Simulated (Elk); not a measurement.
## AlSn: 6 runs along one coordinate

System: AlSn (2 atoms in the cell).
Method: Kohn-Sham DFT of a periodic cell, PBE, APW+lo converged, no spin polarisation (Elk 11.2.3 (patched build)).

The 6 runs differ only in the geometry, by an even scaling of the cell at fixed fractional positions. The structure derives from a Materials Project entry.

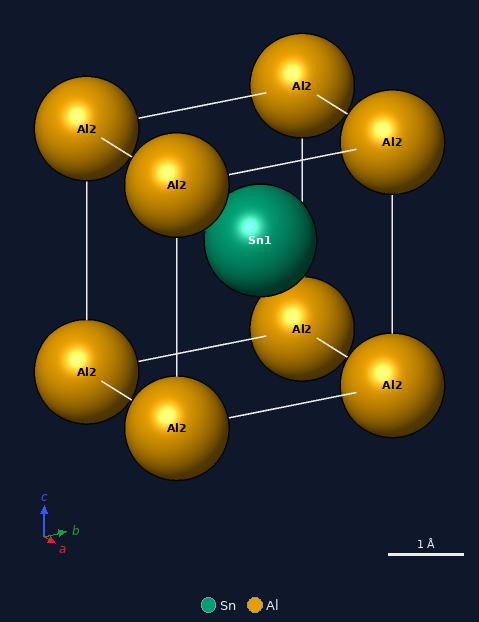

Figure 1. The structure of run 4 (spheres-only view of the cell of the calculation, seen slightly off an axis; atoms are numbered from 1 in the order of the input).

## Input of run 4
```
tasks
  0

xctype
  20

rgkmax
  10.0

gmaxvr
  20.0

lmaxapw
  10

lmaxo
  10

nrmtscf
  1.5

nxlo
  2

lorbcnd
  .true.

nempty
  8

epspot
  1e-06

epsengy
  1e-05

maxscl
  120

stype
  3

swidth
  0.001837466

tforce
  .true.

sppath
  './'

avec
  7.98580959805 0.00000000000 0.00000000000
  -3.99290479893 6.91591398155 0.00000000000
  0.00000000000 0.00000000000 6.29042071090

atoms
  2
  'Sn.in'
  1
  0.3333333333 0.6666666667 0.5000000000   0.000 0.000 0.000
  'Al.in'
  1
  0.0000000000 0.0000000000 0.0000000000   0.000 0.000 0.000

ngridk
  7 7 8
```

Command:
```bash
OMP_NUM_THREADS=2 elk
```

Lattice vectors (Å) and fractional positions of run 4:
```
   4.225908    0.000000    0.000000
  -2.112954    3.659744    0.000000
   0.000000    0.000000    3.328747
Sn  0.333333  0.666667  0.500000
Al  0.000000  0.000000  0.000000
```

Run 5 has the same physical settings and fractional positions; its lattice vectors (Å) are:
```
   4.253350    0.000000    0.000000
  -2.126675    3.683509    0.000000
   0.000000    0.000000    3.350363
```

## Results, with one run withheld

```tsv
run	volume per atom (Å³)	free energy per atom, from the lowest run given (meV)
1	23.722	18.02
2	24.227	7.85
3	24.731	1.72
4	25.741	0.00
5	26.245	?
6	26.750	9.79
```

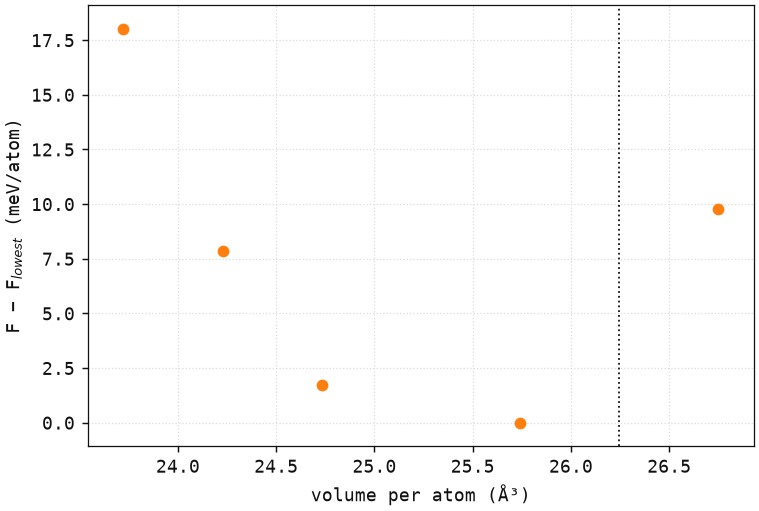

Figure 2. Free energy per atom of the runs given; the dotted line marks run 5.

Fit the runs given and predict run 5.

A cubic polynomial in V^(−2/3) (the Birch–Murnaghan form), fitted to the 5 runs given, misses them by at most 0.01 meV per atom. With x = V^(−2/3) − 0.11697 Å⁻², it reads F = −0.0013406 + 1509.4 x + 6.7109e+05 x² + 2.3822e+06 x³ (meV per atom). At run 5 it gives 3.61 meV per atom, and the run itself gives 3.64. The fit has its minimum at 25.364 Å³ per atom, where V d²F/dV² gives 50 GPa. Cell shape and fractional positions are held, so this is the stiffness under even scaling; the relaxed bulk modulus wasn't computed.

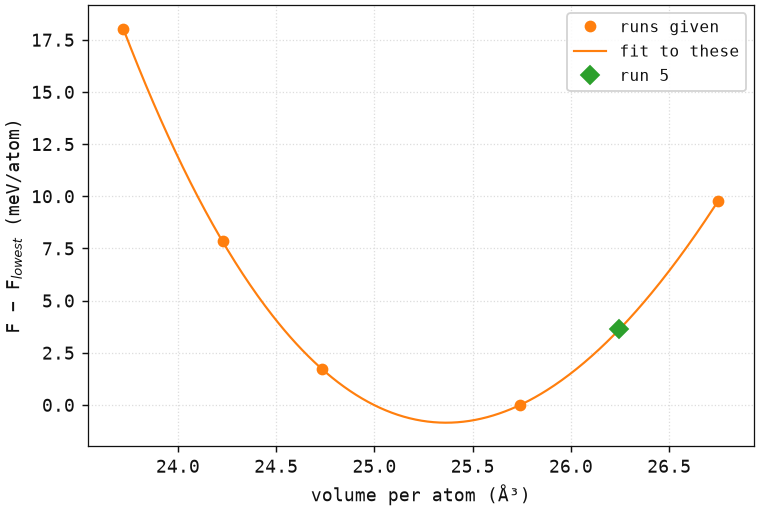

Figure 3. The fit and the withheld run.

## End of the output (run 5)
```
[...]
 core                        :    34.00000000
 valence                     :    29.00000000
 interstitial                :    3.762482343
 muffin-tins (core leakage)
  species : 1 (Sn)
   atom 1                    :    48.13491154     (  0.6506885872E-04)
  species : 2 (Al)
   atom 1                    :    11.10260612     (  0.4594466580E-03)
 total in muffin-tins        :    59.23751766
 total calculated charge     :    62.99947456
 total charge                :    63.00000000
 error                       :   0.5254362626E-03

┌──────────────────────────────┐
│ Self-consistent loop stopped │
└──────────────────────────────┘

Warning : core states of species 2 leak from the muffin-tin :   0.4594466580E-03

Wrote STATE.OUT

Warning : forces can be off the total's slope at a low rgkmax or by a GGA

Forces :
 species :    1 (Sn)
  atom :    1
   Hellmann-Feynman          :    -0.00000000    0.00000000    0.00000000
   IBS                       :     0.00000000    0.00000000    0.00000000
   total force               :     0.00000000    0.00000000    0.00000000
   total magnitude           :     0.00000000
 species :    2 (Al)
  atom :    1
   Hellmann-Feynman          :     0.00000000    0.00000000    0.00000000
   IBS                       :    -0.00000000   -0.00000000    0.00000000
   total force               :     0.00000000   -0.00000000    0.00000000
   total magnitude           :     0.00000000
```

The program warns: core states of species 2 leak from the muffin-tin; forces can be off the total's slope: 2 to 8 per cent in diamond at rgkmax 7 and under, 4e-4 Ha/bohr in iron by PBE: check them with a larger rgkmax.

Timing: 6 timed runs behind this (PBE equation of state; inputs of 2 atoms) needed 3.7 to 4.5 min of wall time each (median 4.1 min), on 2 threads of Arm Neoverse V1. The hosts were shared, so the times are rough.
